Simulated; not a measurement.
# A series of single points on As

System: As (R-3m, 2 atoms in the cell).
Method: DFT PBE, scalar-relativistic, plane waves, PAW, no spin polarisation.

The 5 runs differ only in the geometry, by a strain of the cell at fixed fractional positions. Against run 3, the strain is εzz = η. The structure derives from an entry of the Crystallography Open Database.

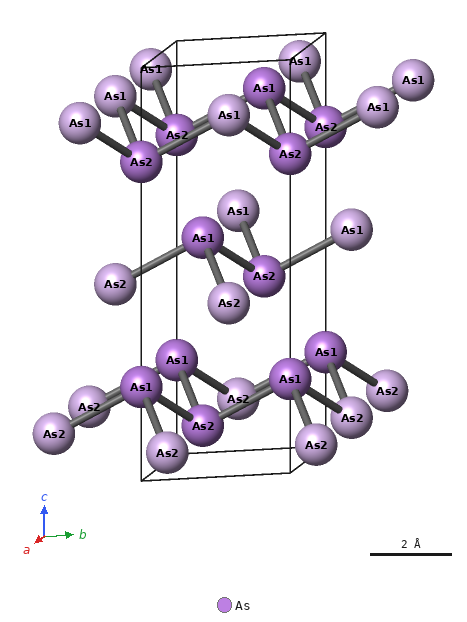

Figure 1. The structure of run 3 (ball-and-stick view of the cell 3 times as large as that of the calculation, set on its symmetry axes, seen slightly off an axis; neighbours outside the cell are drawn fainter; atoms are numbered from 1 in the order of the input). An atom can appear more than once, as a periodic image.

### Input of run 3
```yaml
crystal:
  lattice:
    - [1.9361419412, 1.117832071, 3.48577]
    - [-1.9361419412, 1.117832071, 3.48577]
    - [0.0, -2.2356641419, 3.48577]
  atoms:
    - { symbol: As, position: [0.22754, 0.22754, 0.22754] }
    - { symbol: As, position: [0.77246, 0.77246, 0.77246] }
basis:
  ecutwfc: 420
kpoints:
  mp_grid: { grid: [18, 18, 18] }
hamiltonian:
  xc: pbe
scf:
  occupations: { method: gaussian, width: 0.15 }
output:
  forces: true
  stress: true
  eigenvalues: true
```

Command:
```bash
dft run input.yaml --threads 1 --pin off --max-ram 2560MiB --backend cpu --events-out ev --progress --plain --runs-dir out
```

Lattice vectors (Å) and fractional positions of run 3:
```
   1.936142    1.117832    3.485770
  -1.936142    1.117832    3.485770
   0.000000   -2.235664    3.485770
As  0.227540  0.227540  0.227540
As  0.772460  0.772460  0.772460
```

Run 2 differs from it as follows:
```diff
-    - [1.9361419412, 1.117832071, 3.48577]
-    - [-1.9361419412, 1.117832071, 3.48577]
-    - [0.0, -2.2356641419, 3.48577]
+    - [1.9361419412, 1.117832071, 3.43348345]
+    - [-1.9361419412, 1.117832071, 3.43348345]
+    - [0.0, -2.2356641419, 3.43348345]
```

### Results, with one run withheld

| run | strain parameter η (%) | free energy per atom, from the lowest run given (meV) | pressure (GPa) |
| --- | --- | --- | --- |
| 1 | −3.0000 | 5.48 | 0.39 |
| 2 | −1.5000 | ? | ? |
| 3 | 0.0000 | 0.00 | −1.23 |
| 4 | 1.5000 | 0.79 | −1.95 |
| 5 | 3.0000 | 3.71 | −2.62 |

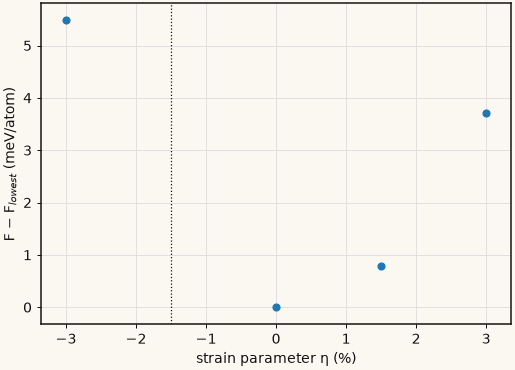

Figure 2. Free energy per atom of the runs given; the dotted line marks run 2.

Fit the runs given and predict run 2.

A quadratic polynomial in the coordinate, fitted to the 4 runs given, misses them by at most 0.05 meV per atom. With x = η − 0.3750, it reads F = −0.0012358 + 0.089439 x + 0.50717 x² (meV per atom). At run 2 it gives 1.61 meV per atom, and the run itself gives 1.50. The fit has its minimum at η = 0.2868 %.

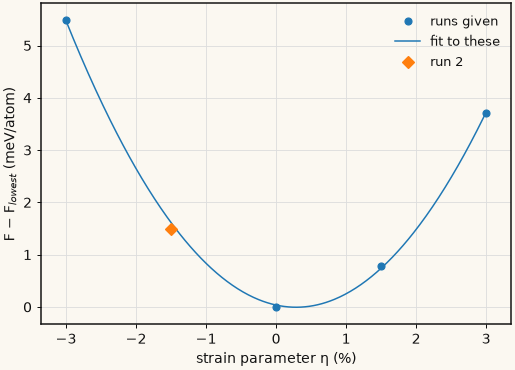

Figure 3. The fit and the withheld run.

### Output, shortened to warnings, some set-up lines, iterations and results (run 2)
```
Basis set: ecut = 420 eV, 881 PW (Γ), exchange–correlation on 60×60×60 points (8 copies of the dense FFT grid, shifted against one another)
Symmetry: 12 space group operations
k-points: 580 of 5832
Initial density: superposition of atomic densities (neutral atoms: chi_scale 0, normalization atom), corrected by the library's trained network
[...]
SCF iter   1: F=—  HF=-9712.259742 eV  |F-HF|=—  |Δ(HF+E_count)|=         —  Δρ=1.39e-3  dr2=8.45e-4  ethr=1.77e-3  ⟨swp⟩=5.1  Hψ=49899  notcnv=0
SCF iter   2: F=—  HF=-9712.259750 eV  |F-HF|=—  |Δ(HF+E_count)|=   8.35e-6  Δρ=8.24e-4  dr2=2.82e-4  ethr=2.82e-6  ⟨swp⟩=2.0  Hψ=22329  notcnv=0
SCF iter   3: F=—  HF=-9712.259876 eV  |F-HF|=—  |Δ(HF+E_count)|=   1.26e-4  Δρ=2.57e-4  dr2=3.57e-5  ethr=9.41e-7  ⟨swp⟩=2.0  Hψ=19729  notcnv=0
SCF iter   4: F=—  HF=-9712.259871 eV  |F-HF|=—  |Δ(HF+E_count)|=   5.35e-6  Δρ=1.07e-4  dr2=5.37e-6  ethr=1.19e-7  ⟨swp⟩=2.0  Hψ=19731  notcnv=0
SCF iter   5: F=—  HF=-9712.259870 eV  |F-HF|=—  |Δ(HF+E_count)|=   1.06e-6  Δρ=3.74e-5  dr2=7.00e-7  ethr=1.79e-8  ⟨swp⟩=2.0  Hψ=19730  notcnv=0
SCF iter   6: F=—  HF=-9712.259869 eV  |F-HF|=—  |Δ(HF+E_count)|=   8.26e-7  Δρ=1.51e-5  dr2=1.13e-7  ethr=2.33e-9  ⟨swp⟩=2.0  Hψ=19726  notcnv=0
SCF iter   7: F=-9712.259869 eV  HF=-9712.259869 eV  |F-HF|=1.26e-8  |Δ(HF+E_count)|=   2.77e-8  Δρ=4.40e-6  dr2=1.06e-8  ethr=3.33e-10  ⟨swp⟩=4.0  Hψ=39154  notcnv=0
SCF 1 converged in 7 iterations: F = -9712.259869 eV  dr2 = 1.06e-8
SCF converged after 7 iterations
Free energy (F): -9712.259869 eV
Harris-Foulkes:  -9712.259869 eV  (|F-HF|=1.26e-8)
Internal energy: -9712.257550 eV  (E = F + TS)
E sigma→0 (E₀):  -9712.258709 eV
Entropy (-TS):   -0.002319 eV (-1.159 meV/atom)
Fermi energy:    10.128114 eV
--- Per-component energies (eV) ---
  E_band       = -481.640276
  E_kinetic    = 203.854844
  E_local      = -3382.725709  (includes V_loc(G=0)·N_el)
  E_nonlocal   = -1341.495243
  E_hartree    = 1865.245174
  E_xc         = -158.003733
  E_vxc        = -157.813206  (∫ρ·V_xc dr)
  E_paw        = -3669.109331  (= ΣΔE_a)
  E_vpaw       = 466.044483  (= ΣTr[D̂ρ^β])
  E_aug_tail   = 0.000017  (compensation charges beyond the density's cutoff)
  E_ewald      = -3230.023570
  E_smearing   = -0.002319  (= −TS)
  E_closure    = 0.000000  (closes the sum)
  Σ components = -9712.259869   (vs F -9712.259869, Δ=0.00e0)
--- Forces (eV/Å), atoms counted from 1 ---
  atom   1  As     0.00000000     0.00000000     0.06028702
  atom   2  As     0.00000000    -0.00000000    -0.06028702
  max |Σ_I F_I| component: 7.95e-19 eV/Å
--- Stress (GPa, compression-positive) ---
       -1.317845      -0.000000      -0.000000
        0.000000      -1.317845       0.000000
        0.000000       0.000000       1.277147
  P = ⅓ Tr σ = -0.4528 GPa (-4.528 kbar)
```

Time and hardware: 5 timed runs behind this (PBE single point; inputs of 2 atoms) took 20 to 22 s of wall time each (median 21 s), on one thread of Arm Neoverse V2. The hosts were shared with other jobs. The program was a development build.
